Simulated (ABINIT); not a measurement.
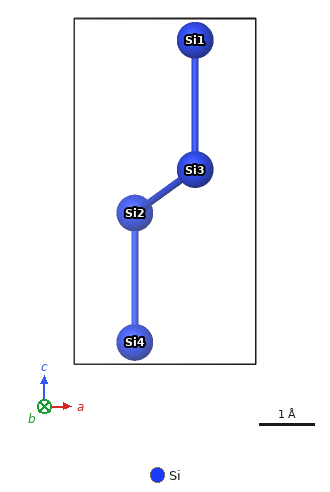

**Figure 1.** The structure (ball-and-stick view of the cell of the calculation, along the b axis; atoms are numbered from 1 in the order of the input). An atom can appear more than once, as a periodic image. Near neighbours in the periodic cell (some may lie outside the picture): Si has 4 Si at 2.35 to 2.37 Å.

Run report: Si, dielectric calculation (part 1 of 3)

System: Si (P6₃/mmc, 4 atoms in the cell).
Method: Kohn-Sham DFT of a periodic cell, LDA, PseudoDojo NC SR LDA v0.4.1 standard, no spin polarisation (ABINIT 10.8.3).

The structure derives from a Materials Project entry.

## The input
```
# Datasets
ndtset 3

# Pseudopotentials
pp_dirpath "./"
pseudos "Si.upf"

# Structure
acell 3*1.0 Angstrom
rprim
     3.8313174605     0.0000000000     0.0000000000
    -1.9156587303     3.3180182508     0.0000000000
     0.0000000000     0.0000000000     6.3326220002
ntypat 1
znucl 14
natom 4
typat 1 1 1 1
xred
            2/3            1/3   0.9369905000
            1/3            2/3   0.4369905000
            2/3            1/3   0.5630095000
            1/3            2/3   0.0630095000

# Plane-wave basis
ecut 380.959407 eV

# k points
ngkpt 4 4 2
nshiftk 1
shiftk 0.0 0.0 0.5

# Exchange and correlation
ixc 7

# Bands and occupations
nband 8
occopt 1

# SCF cycle
nstep 80
diemac 6.0

# Output
prteig 0
prtebands 0
prtwf 0
prtden 0
prtpot 0

# Dataset 1: ground state
kptopt1 1
tolvrs1 1.0e-15
prtwf1 1

# Dataset 2: derivatives of the wave functions by k
iscf2 -3
rfelfd2 2
rfdir2 1 1 1
getwfk2 1
kptopt2 2
nqpt2 1
qpt2 0.0 0.0 0.0
tolwfr2 1.0e-18
prtwf2 1

# Dataset 3: response at q = 0 to electric field
rfelfd3 3
rfdir3 1 1 1
getwfk3 1
getddk3 2
kptopt3 2
nqpt3 1
qpt3 0.0 0.0 0.0
tolvrs3 1.0e-8
```

## File mrgddb.in
```
merged_DDB
Si
2
runo_DS1_DDB
runo_DS3_DDB
```

## File anaddb.abi
```
ddb_filepath "merged_DDB"
output_file "anaddb.abo"
outdata_prefix "ana"
asr 1
chneut 1
dipdip 1
dieflag 2
enunit 0
```

Run on 1 thread of Arm Neoverse V1, 112 GiB of memory available, shared host.

Command:
```bash
abinit run.abi > log 2>&1
mrgddb < mrgddb.in > mrgddb.log 2>&1
anaddb anaddb.abi > anaddb.log 2>&1
```

## Log
```
.Version 10.8.3 of ABINIT
 DATASET    1 : space group P6_3/m m c (#194); Bravais hP (primitive hexag.)
================================================================================
 Values of the parameters that define the memory need for DATASET  1.
     intxc =       0    ionmov =       0      iscf =       7    lmnmax =       6
     lnmax =       6     mgfft =      45  mpssoang =       3    mqgrid =    3001
     natom =       4  nloc_mem =       1    nspden =       1   nspinor =       1
    nsppol =       1      nsym =      24    n1xccc =    2501    ntypat =       1
    occopt =       1   xclevel =       1
       mpw =        1366          nfft =       32805          nkpt =           4
================================================================================
================================================================================

 DATASET    2 : space group P6_3/m m c (#194); Bravais hP (primitive hexag.)
================================================================================
 Values of the parameters that define the memory need for DATASET  2 (RF).
     intxc =       0      iscf =      -3    lmnmax =       6     lnmax =       6
     mgfft =      45  mpssoang =       3    mqgrid =    3001     natom =       4
  nloc_mem =       1    nspden =       1   nspinor =       1    nsppol =       1
      nsym =      24    n1xccc =    2501    ntypat =       1    occopt =       1
   xclevel =       1
      nfft =       32805          nkpt =          16
================================================================================
================================================================================

 DATASET    3 : space group P6_3/m m c (#194); Bravais hP (primitive hexag.)
================================================================================
 Values of the parameters that define the memory need for DATASET  3 (RF).
     intxc =       0      iscf =       7    lmnmax =       6     lnmax =       6
     mgfft =      45  mpssoang =       3    mqgrid =    3001     natom =       4
  nloc_mem =       1    nspden =       1   nspinor =       1    nsppol =       1
      nsym =      24    n1xccc =    2501    ntypat =       1    occopt =       1
   xclevel =       1
      nfft =       32805          nkpt =          16
================================================================================
================================================================================

--------------------------------------------------------------------------------
------------- Echo of variables that govern the present computation ------------
--------------------------------------------------------------------------------
 -outvars: echo values of preprocessed input variables --------
            acell      1.8897261259E+00  1.8897261259E+00  1.8897261259E+00 Bohr
              amu      2.80855000E+01
           diemac      6.00000000E+00
             ecut      1.40000000E+01 Hartree
           getddk1          0
           getddk2          0
           getddk3          2
           getwfk1          0
           getwfk2          1
           getwfk3          1
             iscf1          7
             iscf2         -3
             iscf3          7
              ixc           7
           jdtset        1    2    3
           kptopt1          1
           kptopt2          2
           kptopt3          2
         kptrlatt        4    0    0      0    4    0      0    0    2
          kptrlen      2.39338425E+01
            natom           4
            nband1          8
            nband2          8
            nband3          8
           ndtset           3
            ngfft          27      27      45
             nkpt1          4
             nkpt2         16
             nkpt3         16
             nqpt1          0
             nqpt2          1
             nqpt3          1
            nstep          80
             nsym          24
           ntypat           1
        optdriver1          0
        optdriver2          1
        optdriver3          1
           prtden           0
        prtebands           0
           prteig           0
            prtwf1          1
            prtwf2          1
            prtwf3          0
           rfelfd1          0
           rfelfd2          2
           rfelfd3          3
            rprim      3.8313174605E+00  0.0000000000E+00  0.0000000000E+00
                      -1.9156587303E+00  3.3180182508E+00  0.0000000000E+00
                       0.0000000000E+00  0.0000000000E+00  6.3326220002E+00
           shiftk      0.00000000E+00  0.00000000E+00  5.00000000E-01
          spgroup         194
           tolvrs1     1.00000000E-15
           tolvrs2     0.00000000E+00
           tolvrs3     1.00000000E-08
           tolwfr1     0.00000000E+00
           tolwfr2     1.00000000E-18
           tolwfr3     0.00000000E+00
            typat      1  1  1  1
           xangst      1.9156587302E+00  1.1060060836E+00  5.9336066543E+00
                      -3.3332940182E-11  2.2120121672E+00  2.7672956542E+00
                       1.9156587302E+00  1.1060060836E+00  3.5653263460E+00
                      -3.3332940182E-11  2.2120121672E+00  3.9901534592E-01
            xcart      3.6200703508E+00  2.0900485916E+00  1.1212891515E+01
                      -6.2990127915E-11  4.1800971832E+00  5.2294308958E+00
                       3.6200703508E+00  2.0900485916E+00  6.7374903435E+00
                      -6.2990127915E-11  4.1800971832E+00  7.5402972383E-01
             xred      6.6666666667E-01  3.3333333333E-01  9.3699050000E-01
                       3.3333333333E-01  6.6666666667E-01  4.3699050000E-01
                       6.6666666667E-01  3.3333333333E-01  5.6300950000E-01
                       3.3333333333E-01  6.6666666667E-01  6.3009500000E-02
            znucl       14.00000

================================================================================

 chkinp: Checking input parameters for consistency, jdtset=   1.

 chkinp: Checking input parameters for consistency, jdtset=   2.

 chkinp: Checking input parameters for consistency, jdtset=   3.

================================================================================
== DATASET  1 ==================================================================

--- !DatasetInfo
iteration_state: {dtset: 1, }
dimensions: {natom: 4, nkpt: 4, mband: 8, nsppol: 1, nspinor: 1, nspden: 1, mpw: 1366, }
cutoff_energies: {ecut:  14.0, pawecutdg:  -1.0, }
electrons: {nelect:   1.60000000E+01, charge:   0.00000000E+00, occopt:   1.00000000E+00, tsmear:   1.00000000E-02, }
meta: {optdriver: 0, ionmov: 0, optcell: 0, iscf: 7, paral_kgb: 0, }
...

 Exchange-correlation functional for the present dataset will be:
  LDA: Perdew-Wang 92 LSD fit to Ceperley-Alder data - ixc=7
  J.P.Perdew and Y.Wang, PRB 45, 13244 (1992)

 Real(R)+Recip(G) space primitive vectors, cartesian coordinates (Bohr,Bohr^-1):
 R(1)=  7.2401407  0.0000000  0.0000000  G(1)=  0.1381189  0.0797430  0.0000000
 R(2)= -3.6200704  6.2701458  0.0000000  G(2)=  0.0000000  0.1594859  0.0000000
 R(3)=  0.0000000  0.0000000 11.9669212  G(3)=  0.0000000  0.0000000  0.0835637
 Unit cell volume ucvol=  5.4325918E+02 bohr^3
 Angles (23,13,12)=  9.00000000E+01  9.00000000E+01  1.20000000E+02 degrees

 getcut: wavevector=  0.0000  0.0000  0.0000  ngfft=  27  27  45
         ecut(hartree)=     14.000   => boxcut(ratio)=   2.13415

--- Pseudopotential description ------------------------------------------------
- pspini: atom type   1  psp file is ./Si.upf
  14.00000   4.00000  180309                  znucl, zion, pspdat
12 -1012 2 -1 1510                            pspcod,pspxc,lmax,lloc,mmax
     nproj     2     2     2

   4.26882533E+02                                ecore*ucvol(ha*bohr**3)
--------------------------------------------------------------------------------

================================================================================

--- !BeginCycle
iteration_state: {dtset: 1, }
solver: {iscf: 7, nstep: 80, nline: 4, wfoptalg: 0, }
tolerances: {tolvrs: 1.00E-15, }
...

     iter   Etot(hartree)      deltaE(h)  residm     vres2
 ETOT  1  -17.023487751397    -1.702E+01 1.436E-02 1.434E+01
 ETOT  2  -17.039633773109    -1.615E-02 7.031E-05 2.196E-01
 ETOT  3  -17.039694003991    -6.023E-05 3.753E-06 5.223E-03
 ETOT  4  -17.039695112283    -1.108E-06 2.781E-07 8.046E-05
 ETOT  5  -17.039695154746    -4.246E-08 1.776E-08 6.659E-07
 ETOT  6  -17.039695156994    -2.248E-09 1.479E-09 5.414E-09
 ETOT  7  -17.039695157145    -1.513E-10 9.469E-11 4.937E-11
 ETOT  8  -17.039695157156    -1.123E-11 8.019E-12 1.487E-12
 ETOT  9  -17.039695157157    -7.212E-13 5.339E-13 1.243E-14
 ETOT 10  -17.039695157157    -8.171E-14 2.993E-14 3.231E-16

 At SCF step   10       vres2   =  3.23E-16 < tolvrs=  1.00E-15 =>converged.

 Cartesian components of stress tensor (hartree/bohr^3)
  sigma(1 1)=  5.67952260E-05  sigma(3 2)=  0.00000000E+00
  sigma(2 2)=  5.67952260E-05  sigma(3 1)=  0.00000000E+00
  sigma(3 3)=  9.65736519E-05  sigma(2 1)=  2.26522888E-14

--- !ResultsGS
iteration_state: {dtset: 1, }
comment   : Summary of ground state results
lattice_vectors:
- [  7.2401407,   0.0000000,   0.0000000, ]
- [ -3.6200704,   6.2701458,   0.0000000, ]
- [  0.0000000,   0.0000000,  11.9669212, ]
lattice_lengths: [   7.24014,    7.24014,   11.96692, ]
lattice_angles: [ 90.000,  90.000, 120.000, ] # degrees, (23, 13, 12)
lattice_volume:   5.4325918E+02
convergence: {deltae: -8.171E-14, res2:  3.231E-16, residm:  2.993E-14, diffor: null, }
etotal    :  -1.70396952E+01
entropy   :   0.00000000E+00
fermie    :   1.68538420E-01
cartesian_stress_tensor: # hartree/bohr^3
- [  5.67952260E-05,   2.26522888E-14,   0.00000000E+00, ]
- [  2.26522888E-14,   5.67952260E-05,   0.00000000E+00, ]
- [  0.00000000E+00,   0.00000000E+00,   9.65736519E-05, ]
pressure_GPa:  -2.0611E+00
xred      :
- [  6.6667E-01,   3.3333E-01,   9.3699E-01, Si]
- [  3.3333E-01,   6.6667E-01,   4.3699E-01, Si]
- [  6.6667E-01,   3.3333E-01,   5.6301E-01, Si]
- [  3.3333E-01,   6.6667E-01,   6.3010E-02, Si]
cartesian_forces: # hartree/bohr
- [ -5.57857644E-29,  -1.39567680E-28,   3.62470200E-04, ]
- [  2.04547803E-28,   2.25455483E-28,   3.62470200E-04, ]
- [ -7.43810192E-29,   1.93247557E-28,  -3.62470200E-04, ]
- [ -7.43810192E-29,  -2.79135360E-28,  -3.62470200E-04, ]
force_length_stats: {min:   3.62470200E-04, max:   3.62470200E-04, mean:   3.62470200E-04, }
...

 Integrated electronic density in atomic spheres:
 ------------------------------------------------
 Atom  Sphere_radius  Integrated_density
    1        2.00000          1.79537202
    2        2.00000          1.78245796
    3        2.00000          1.78245796
    4        2.00000          1.79537202
================================================================================

 ----iterations are completed or convergence reached----

 Mean square residual over all n,k,spin=   15.564E-16; max=  29.928E-15
 reduced coordinates (array xred) for    4 atoms
       0.666666666667      0.333333333333      0.936990500000
       0.333333333333      0.666666666667      0.436990500000
       0.666666666667      0.333333333333      0.563009500000
       0.333333333333      0.666666666667      0.063009500000
 rms dE/dt=  2.5043E-03; max dE/dt=  4.3377E-03; dE/dt below (all hartree)
    1       0.000000000000      0.000000000000     -0.004337652334
    2      -0.000000000000     -0.000000000000     -0.004337652334
    3       0.000000000000     -0.000000000000      0.004337652334
    4       0.000000000000      0.000000000000      0.004337652334

 cartesian coordinates (angstrom) at end:
    1      1.91565873023333     1.10600608360000     5.93360665427840
    2     -0.00000000003333     2.21201216720000     2.76729565417840
    3      1.91565873023333     1.10600608360000     3.56532634602160
    4     -0.00000000003333     2.21201216720000     0.39901534592160

 cartesian forces (hartree/bohr) at end:
    1     -0.00000000000000    -0.00000000000000     0.00036247019990
    2      0.00000000000000     0.00000000000000     0.00036247019990
    3     -0.00000000000000     0.00000000000000    -0.00036247019990
    4     -0.00000000000000    -0.00000000000000    -0.00036247019990
 frms,max,avg= 2.0927227E-04 3.6247020E-04   0.000E+00  0.000E+00  0.000E+00 h/b

 cartesian forces (eV/Angstrom) at end:
    1     -0.00000000000000    -0.00000000000000     0.01863896709003
    2      0.00000000000000     0.00000000000000     0.01863896709003
    3     -0.00000000000000     0.00000000000000    -0.01863896709003
    4     -0.00000000000000    -0.00000000000000    -0.01863896709003
 frms,max,avg= 1.0761213E-02 1.8638967E-02   0.000E+00  0.000E+00  0.000E+00 e/A
 length scales=  1.889726125908  1.889726125908  1.889726125908 bohr
              =  1.000000000000  1.000000000000  1.000000000000 angstroms
 Fermi (or HOMO) energy (hartree) =   0.16854   Average Vxc (hartree)=  -0.34593
 Eigenvalues (hartree) for nkpt=   4  k points:
 kpt#   1, nband=  8, wtk=  0.06250, kpt=  0.0000  0.0000  0.2500 (reduced coord)
  -0.25993   -0.20615   -0.04833    0.10909    0.13104    0.13104    0.16854    0.16854
 prteigrs : prtvol=0 or 1, do not print more k-points.

--- !EnergyTerms
iteration_state     : {dtset: 1, }
comment             : Components of total free energy in Hartree
kinetic             :  6.17134317616761E+00
hartree             :  1.13532422002522E+00
xc                  : -6.19772191982199E+00
Ewald energy        : -1.67450768243342E+01
psp_core            :  7.85780610541265E-01
local_psp           : -4.80404118652167E+00
non_local_psp       :  2.61469676678683E+00
total_energy        : -1.70396951571570E+01
total_energy_eV     : -4.63673726435170E+02
band_energy         : -2.20624895765915E-01
...

 Cartesian components of stress tensor (hartree/bohr^3)
  sigma(1 1)=  5.67952260E-05  sigma(3 2)=  0.00000000E+00
  sigma(2 2)=  5.67952260E-05  sigma(3 1)=  0.00000000E+00
  sigma(3 3)=  9.65736519E-05  sigma(2 1)=  2.26522888E-14

-Cartesian components of stress tensor (GPa)         [Pressure= -2.0611E+00 GPa]
- sigma(1 1)=  1.67097324E+00  sigma(3 2)=  0.00000000E+00
- sigma(2 2)=  1.67097324E+00  sigma(3 1)=  0.00000000E+00
- sigma(3 3)=  2.84129494E+00  sigma(2 1)=  6.66453345E-10

================================================================================
== DATASET  2 ==================================================================

--- !DatasetInfo
iteration_state: {dtset: 2, }
dimensions: {natom: 4, nkpt: 16, mband: 8, nsppol: 1, nspinor: 1, nspden: 1, mpw: 1366, }
cutoff_energies: {ecut:  14.0, pawecutdg:  -1.0, }
electrons: {nelect:   1.60000000E+01, charge:   0.00000000E+00, occopt:   1.00000000E+00, tsmear:   1.00000000E-02, }
meta: {optdriver: 1, rfelfd: 2, }
...

 mkfilename : getwfk/=0, take file _WFK from output of DATASET   1.

 Exchange-correlation functional for the present dataset will be:
  LDA: Perdew-Wang 92 LSD fit to Ceperley-Alder data - ixc=7
  J.P.Perdew and Y.Wang, PRB 45, 13244 (1992)

 Real(R)+Recip(G) space primitive vectors, cartesian coordinates (Bohr,Bohr^-1):
 R(1)=  7.2401407  0.0000000  0.0000000  G(1)=  0.1381189  0.0797430  0.0000000
 R(2)= -3.6200704  6.2701458  0.0000000  G(2)=  0.0000000  0.1594859  0.0000000
 R(3)=  0.0000000  0.0000000 11.9669212  G(3)=  0.0000000  0.0000000  0.0835637
 Unit cell volume ucvol=  5.4325918E+02 bohr^3
 Angles (23,13,12)=  9.00000000E+01  9.00000000E+01  1.20000000E+02 degrees
 setup1 : take into account q-point for computing boxcut.

 getcut: wavevector=  0.0000  0.0000  0.0000  ngfft=  27  27  45
         ecut(hartree)=     14.000   => boxcut(ratio)=   2.13415
--------------------------------------------------------------------------------

 ==>  initialize data related to q vector <==

 The list of irreducible perturbations for this q vector is:
    1)    idir= 1    ipert=   5
    2)    idir= 2    ipert=   5
    3)    idir= 3    ipert=   5

================================================================================
```

Run time: the ABINIT run behind this (4 atoms in its input) took 27 s (wall time) on one thread of Arm Neoverse V1. The machine was shared with other jobs.
